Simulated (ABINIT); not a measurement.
## AlCo: phonon calculation (part 1 of 3)

AlCo (2 atoms in the cell), computed with Kohn-Sham DFT of a periodic cell, PBE, JTH PAW PBE v2.0, spin-polarised (ABINIT 10.8.3).

The structure derives from a Materials Project entry.

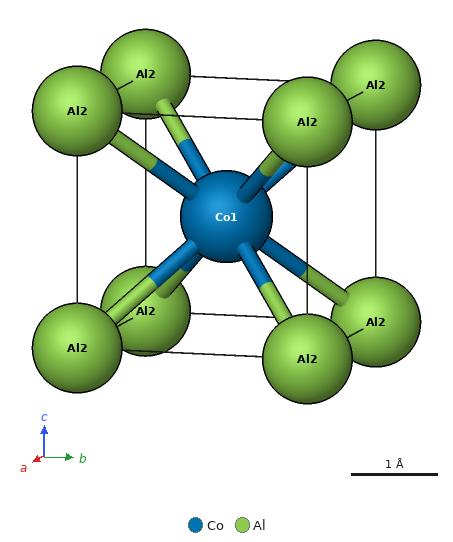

The structure as given in the input (ball-and-stick view of the cell of the calculation, seen slightly off an axis; atoms are numbered from 1 in the order of the input).

Key numbers:

```json
{"quantity": "outcome", "value": "converged"}
{"quantity": "space group (tolerance 0.01 Å)", "value": "Pm-3m (221)"}
{"quantity": "electrons treated", "value": "20"}
{"quantity": "free energy", "value": "−4042.4356 eV"}
{"quantity": "Fermi energy of the self-consistent step", "value": "13.451 eV"}
{"quantity": "gap on the k-point mesh", "value": "none (metallic)"}
{"quantity": "net moment of the cell", "value": "0.00 μB"}
{"quantity": "pressure", "value": "6.47 GPa"}
{"quantity": "largest force (length of the vector)", "value": "under 0.001 eV/Å"}
{"quantity": "hardware", "value": "4 threads of Arm Neoverse V2, 24 GiB of memory available, shared host"}
```

Remarks:

Points of doubt noted for this run: cutoff too low for stress. The cell is under a pressure of 6.5 GPa at this level, so it is not at its equilibrium volume.

Input:
```
ndtset 2

pp_dirpath "./"
pseudos "Co.GGA_PBE-JTH.xml, Al.GGA_PBE-JTH.xml"

acell 5.3278999018 5.3278999018 5.3278999018
rprim
     1.0000000000     0.0000000000     0.0000000000
     0.0000000000     1.0000000000     0.0000000000
     0.0000000000     0.0000000000     1.0000000000
ntypat 2
znucl 27 13
natom 2
typat 1 2
xred
            1/2            1/2            1/2
            0.0            0.0            0.0

ecut 598.650497 eV
pawecutdg 44.0
pawxcdev 0

ngkpt 12 12 12
nshiftk 1
shiftk 0.0 0.0 0.0

ixc 11

nband 19
occopt 3
tsmear 0.136 eV

nsppol 2
spinat
     0.0000000000     0.0000000000     2.0000000000
     0.0000000000     0.0000000000     0.0000000000

nstep 80

prteig 0
prtebands 0
prtwf 0
prtden 0
prtpot 0

kptopt1 1
tolvrs1 1.0e-11
prtwf1 1
tolwfr1 1.0e-14
nbdbuf1 4
nline1 6

rfphon2 1
rfatpol2 1 2
rfdir2 1 1 1
getwfk2 1
kptopt2 2
nqpt2 1
qpt2 0.0 0.0 0.0
tolvrs2 1.0e-8
```

File mrgddb.in:
```
merged_DDB
AlCo
2
runo_DS1_DDB
runo_DS2_DDB
```

File anaddb.abi:
```
ddb_filepath "merged_DDB"
output_file "anaddb.abo"
outdata_prefix "ana"
asr 1
chneut 0
dipdip 0
dieflag 0
enunit 0
eivec 1
nph1l 1
qph1l 0.0 0.0 0.0 1.0
```

Command:
```bash
mpirun --bind-to none -np 4 abinit run.abi > log 2>&1
mrgddb < mrgddb.in > mrgddb.log 2>&1
anaddb anaddb.abi > anaddb.log 2>&1
```

What the program printed:
```
.Version 10.8.3 of ABINIT
 DATASET    1 : space group Pm -3 m (#221); Bravais cP (primitive cubic)
================================================================================
 Values of the parameters that define the memory need for DATASET  1.
     intxc =       0    ionmov =       0      iscf =      17    lmnmax =      18
     lnmax =       6     mgfft =      24  mpssoang =       3    mqgrid =    3001
     natom =       2  nloc_mem =       2    nspden =       2   nspinor =       1
    nsppol =       2      nsym =      48    n1xccc =       1    ntypat =       2
    occopt =       3   xclevel =       2
       mpw =         758          nfft =       13824          nkpt =          84
Pmy_natom=         1
 PAW method is used; the additional fine FFT grid is defined by:
   mgfftf=        32    nfftf =     32768
================================================================================
================================================================================

 DATASET    2 : space group Pm -3 m (#221); Bravais cP (primitive cubic)
================================================================================
 Values of the parameters that define the memory need for DATASET  2 (RF).
     intxc =       0      iscf =       7    lmnmax =      18     lnmax =       6
     mgfft =      24  mpssoang =       3    mqgrid =    3001     natom =       2
  nloc_mem =       2    nspden =       2   nspinor =       1    nsppol =       2
      nsym =      48    n1xccc =       1    ntypat =       2    occopt =       3
   xclevel =       2
      nfft =       13824          nkpt =         868
Pmy_natom=         1
================================================================================
================================================================================

--------------------------------------------------------------------------------
------------- Echo of variables that govern the present computation ------------
--------------------------------------------------------------------------------
 -outvars: echo values of preprocessed input variables --------
            acell      5.3278999018E+00  5.3278999018E+00  5.3278999018E+00 Bohr
              amu      5.89332000E+01  2.69815390E+01
             ecut      2.20000000E+01 Hartree
           getwfk1          0
           getwfk2          1
             iscf1         17
             iscf2          7
                       outvar_i_n : Printing only first  50 k-points.
              ixc          11
           jdtset        1    2
                       outvar_i_n : Printing only first  50 k-points.
           kptopt1          1
           kptopt2          2
         kptrlatt       12    0    0      0   12    0      0    0   12
          kptrlen      6.39347988E+01
            natom           2
            nband1         19
            nband2         19
           nbdbuf1          4
           nbdbuf2          2
           ndtset           2
            ngfft          24      24      24
          ngfftdg          32      32      32
             nkpt1         84
             nkpt2        868
            nline1          6
            nline2          4
             nqpt1          0
             nqpt2          1
           nspden           2
           nsppol           2
            nstep          80
             nsym          48
           ntypat           2
                       prtocc : prtvol=0, do not print more k-points.
                       1.000000  1.000000  1.000000  1.000000  1.000000  1.000000
                       1.000000  1.000000  1.000000  1.000000  0.000000  0.000000
                       0.000000  0.000000  0.000000  0.000000  0.000000  0.000000
                       0.000000
                       1.000000  1.000000  1.000000  1.000000  1.000000  1.000000
                       1.000000  1.000000  1.000000  1.000000  0.000000  0.000000
                       0.000000  0.000000  0.000000  0.000000  0.000000  0.000000
                       0.000000
                       1.000000  1.000000  1.000000  1.000000  1.000000  1.000000
                       1.000000  1.000000  1.000000  1.000000  0.000000  0.000000
                       0.000000  0.000000  0.000000  0.000000  0.000000  0.000000
                       0.000000
                       1.000000  1.000000  1.000000  1.000000  1.000000  1.000000
                       1.000000  1.000000  1.000000  1.000000  0.000000  0.000000
                       0.000000  0.000000  0.000000  0.000000  0.000000  0.000000
                       0.000000
                       1.000000  1.000000  1.000000  1.000000  1.000000  1.000000
                       1.000000  1.000000  1.000000  1.000000  0.000000  0.000000
                       0.000000  0.000000  0.000000  0.000000  0.000000  0.000000
                       0.000000
                       1.000000  1.000000  1.000000  1.000000  1.000000  1.000000
                       1.000000  1.000000  1.000000  1.000000  0.000000  0.000000
                       0.000000  0.000000  0.000000  0.000000  0.000000  0.000000
                       0.000000
                       1.000000  1.000000  1.000000  1.000000  1.000000  1.000000
                       1.000000  1.000000  1.000000  1.000000  0.000000  0.000000
                       0.000000  0.000000  0.000000  0.000000  0.000000  0.000000
                       0.000000
                       1.000000  1.000000  1.000000  1.000000  1.000000  1.000000
                       1.000000  1.000000  1.000000  1.000000  0.000000  0.000000
                       0.000000  0.000000  0.000000  0.000000  0.000000  0.000000
                       0.000000
                       1.000000  1.000000  1.000000  1.000000  1.000000  1.000000
                       1.000000  1.000000  1.000000  1.000000  0.000000  0.000000
                       0.000000  0.000000  0.000000  0.000000  0.000000  0.000000
                       0.000000
                       1.000000  1.000000  1.000000  1.000000  1.000000  1.000000
                       1.000000  1.000000  1.000000  1.000000  0.000000  0.000000
                       0.000000  0.000000  0.000000  0.000000  0.000000  0.000000
                       0.000000
                       1.000000  1.000000  1.000000  1.000000  1.000000  1.000000
                       1.000000  1.000000  1.000000  1.000000  0.000000  0.000000
                       0.000000  0.000000  0.000000  0.000000  0.000000  0.000000
                       0.000000
                       1.000000  1.000000  1.000000  1.000000  1.000000  1.000000
                       1.000000  1.000000  1.000000  1.000000  0.000000  0.000000
                       0.000000  0.000000  0.000000  0.000000  0.000000  0.000000
                       0.000000
                       1.000000  1.000000  1.000000  1.000000  1.000000  1.000000
                       1.000000  1.000000  1.000000  1.000000  0.000000  0.000000
                       0.000000  0.000000  0.000000  0.000000  0.000000  0.000000
                       0.000000
                       1.000000  1.000000  1.000000  1.000000  1.000000  1.000000
                       1.000000  1.000000  1.000000  1.000000  0.000000  0.000000
                       0.000000  0.000000  0.000000  0.000000  0.000000  0.000000
                       0.000000
                       1.000000  1.000000  1.000000  1.000000  1.000000  1.000000
                       1.000000  1.000000  1.000000  1.000000  0.000000  0.000000
                       0.000000  0.000000  0.000000  0.000000  0.000000  0.000000
                       0.000000
                       1.000000  1.000000  1.000000  1.000000  1.000000  1.000000
                       1.000000  1.000000  1.000000  1.000000  0.000000  0.000000
                       0.000000  0.000000  0.000000  0.000000  0.000000  0.000000
                       0.000000
                       1.000000  1.000000  1.000000  1.000000  1.000000  1.000000
                       1.000000  1.000000  1.000000  1.000000  0.000000  0.000000
                       0.000000  0.000000  0.000000  0.000000  0.000000  0.000000
                       0.000000
                       1.000000  1.000000  1.000000  1.000000  1.000000  1.000000
                       1.000000  1.000000  1.000000  1.000000  0.000000  0.000000
                       0.000000  0.000000  0.000000  0.000000  0.000000  0.000000
                       0.000000
                       1.000000  1.000000  1.000000  1.000000  1.000000  1.000000
                       1.000000  1.000000  1.000000  1.000000  0.000000  0.000000
                       0.000000  0.000000  0.000000  0.000000  0.000000  0.000000
                       0.000000
                       1.000000  1.000000  1.000000  1.000000  1.000000  1.000000
                       1.000000  1.000000  1.000000  1.000000  0.000000  0.000000
                       0.000000  0.000000  0.000000  0.000000  0.000000  0.000000
                       0.000000
                       1.000000  1.000000  1.000000  1.000000  1.000000  1.000000
                       1.000000  1.000000  1.000000  1.000000  0.000000  0.000000
                       0.000000  0.000000  0.000000  0.000000  0.000000  0.000000
                       0.000000
                       1.000000  1.000000  1.000000  1.000000  1.000000  1.000000
                       1.000000  1.000000  1.000000  1.000000  0.000000  0.000000
                       0.000000  0.000000  0.000000  0.000000  0.000000  0.000000
                       0.000000
                       1.000000  1.000000  1.000000  1.000000  1.000000  1.000000
                       1.000000  1.000000  1.000000  1.000000  0.000000  0.000000
                       0.000000  0.000000  0.000000  0.000000  0.000000  0.000000
                       0.000000
                       1.000000  1.000000  1.000000  1.000000  1.000000  1.000000
                       1.000000  1.000000  1.000000  1.000000  0.000000  0.000000
                       0.000000  0.000000  0.000000  0.000000  0.000000  0.000000
                       0.000000
                       1.000000  1.000000  1.000000  1.000000  1.000000  1.000000
                       1.000000  1.000000  1.000000  1.000000  0.000000  0.000000
                       0.000000  0.000000  0.000000  0.000000  0.000000  0.000000
                       0.000000
                       1.000000  1.000000  1.000000  1.000000  1.000000  1.000000
                       1.000000  1.000000  1.000000  1.000000  0.000000  0.000000
                       0.000000  0.000000  0.000000  0.000000  0.000000  0.000000
                       0.000000
                       1.000000  1.000000  1.000000  1.000000  1.000000  1.000000
                       1.000000  1.000000  1.000000  1.000000  0.000000  0.000000
                       0.000000  0.000000  0.000000  0.000000  0.000000  0.000000
                       0.000000
                       1.000000  1.000000  1.000000  1.000000  1.000000  1.000000
                       1.000000  1.000000  1.000000  1.000000  0.000000  0.000000
                       0.000000  0.000000  0.000000  0.000000  0.000000  0.000000
                       0.000000
                       1.000000  1.000000  1.000000  1.000000  1.000000  1.000000
                       1.000000  1.000000  1.000000  1.000000  0.000000  0.000000
                       0.000000  0.000000  0.000000  0.000000  0.000000  0.000000
                       0.000000
                       1.000000  1.000000  1.000000  1.000000  1.000000  1.000000
                       1.000000  1.000000  1.000000  1.000000  0.000000  0.000000
                       0.000000  0.000000  0.000000  0.000000  0.000000  0.000000
                       0.000000
                       1.000000  1.000000  1.000000  1.000000  1.000000  1.000000
                       1.000000  1.000000  1.000000  1.000000  0.000000  0.000000
                       0.000000  0.000000  0.000000  0.000000  0.000000  0.000000
                       0.000000
                       1.000000  1.000000  1.000000  1.000000  1.000000  1.000000
                       1.000000  1.000000  1.000000  1.000000  0.000000  0.000000
                       0.000000  0.000000  0.000000  0.000000  0.000000  0.000000
                       0.000000
                       1.000000  1.000000  1.000000  1.000000  1.000000  1.000000
                       1.000000  1.000000  1.000000  1.000000  0.000000  0.000000
                       0.000000  0.000000  0.000000  0.000000  0.000000  0.000000
                       0.000000
                       1.000000  1.000000  1.000000  1.000000  1.000000  1.000000
                       1.000000  1.000000  1.000000  1.000000  0.000000  0.000000
                       0.000000  0.000000  0.000000  0.000000  0.000000  0.000000
                       0.000000
                       1.000000  1.000000  1.000000  1.000000  1.000000  1.000000
                       1.000000  1.000000  1.000000  1.000000  0.000000  0.000000
                       0.000000  0.000000  0.000000  0.000000  0.000000  0.000000
                       0.000000
                       1.000000  1.000000  1.000000  1.000000  1.000000  1.000000
                       1.000000  1.000000  1.000000  1.000000  0.000000  0.000000
                       0.000000  0.000000  0.000000  0.000000  0.000000  0.000000
                       0.000000
                       1.000000  1.000000  1.000000  1.000000  1.000000  1.000000
                       1.000000  1.000000  1.000000  1.000000  0.000000  0.000000
                       0.000000  0.000000  0.000000  0.000000  0.000000  0.000000
                       0.000000
                       1.000000  1.000000  1.000000  1.000000  1.000000  1.000000
                       1.000000  1.000000  1.000000  1.000000  0.000000  0.000000
                       0.000000  0.000000  0.000000  0.000000  0.000000  0.000000
                       0.000000
                       1.000000  1.000000  1.000000  1.000000  1.000000  1.000000
                       1.000000  1.000000  1.000000  1.000000  0.000000  0.000000
                       0.000000  0.000000  0.000000  0.000000  0.000000  0.000000
                       0.000000
                       1.000000  1.000000  1.000000  1.000000  1.000000  1.000000
                       1.000000  1.000000  1.000000  1.000000  0.000000  0.000000
                       0.000000  0.000000  0.000000  0.000000  0.000000  0.000000
                       0.000000
                       1.000000  1.000000  1.000000  1.000000  1.000000  1.000000
                       1.000000  1.000000  1.000000  1.000000  0.000000  0.000000
                       0.000000  0.000000  0.000000  0.000000  0.000000  0.000000
                       0.000000
                       1.000000  1.000000  1.000000  1.000000  1.000000  1.000000
                       1.000000  1.000000  1.000000  1.000000  0.000000  0.000000
                       0.000000  0.000000  0.000000  0.000000  0.000000  0.000000
                       0.000000
                       1.000000  1.000000  1.000000  1.000000  1.000000  1.000000
                       1.000000  1.000000  1.000000  1.000000  0.000000  0.000000
                       0.000000  0.000000  0.000000  0.000000  0.000000  0.000000
                       0.000000
                       1.000000  1.000000  1.000000  1.000000  1.000000  1.000000
                       1.000000  1.000000  1.000000  1.000000  0.000000  0.000000
                       0.000000  0.000000  0.000000  0.000000  0.000000  0.000000
                       0.000000
                       1.000000  1.000000  1.000000  1.000000  1.000000  1.000000
                       1.000000  1.000000  1.000000  1.000000  0.000000  0.000000
                       0.000000  0.000000  0.000000  0.000000  0.000000  0.000000
                       0.000000
                       1.000000  1.000000  1.000000  1.000000  1.000000  1.000000
                       1.000000  1.000000  1.000000  1.000000  0.000000  0.000000
                       0.000000  0.000000  0.000000  0.000000  0.000000  0.000000
                       0.000000
                       1.000000  1.000000  1.000000  1.000000  1.000000  1.000000
                       1.000000  1.000000  1.000000  1.000000  0.000000  0.000000
                       0.000000  0.000000  0.000000  0.000000  0.000000  0.000000
                       0.000000
                       1.000000  1.000000  1.000000  1.000000  1.000000  1.000000
                       1.000000  1.000000  1.000000  1.000000  0.000000  0.000000
                       0.000000  0.000000  0.000000  0.000000  0.000000  0.000000
                       0.000000
                       1.000000  1.000000  1.000000  1.000000  1.000000  1.000000
                       1.000000  1.000000  1.000000  1.000000  0.000000  0.000000
                       0.000000  0.000000  0.000000  0.000000  0.000000  0.000000
                       0.000000
                       1.000000  1.000000  1.000000  1.000000  1.000000  1.000000
                       1.000000  1.000000  1.000000  1.000000  0.000000  0.000000
```
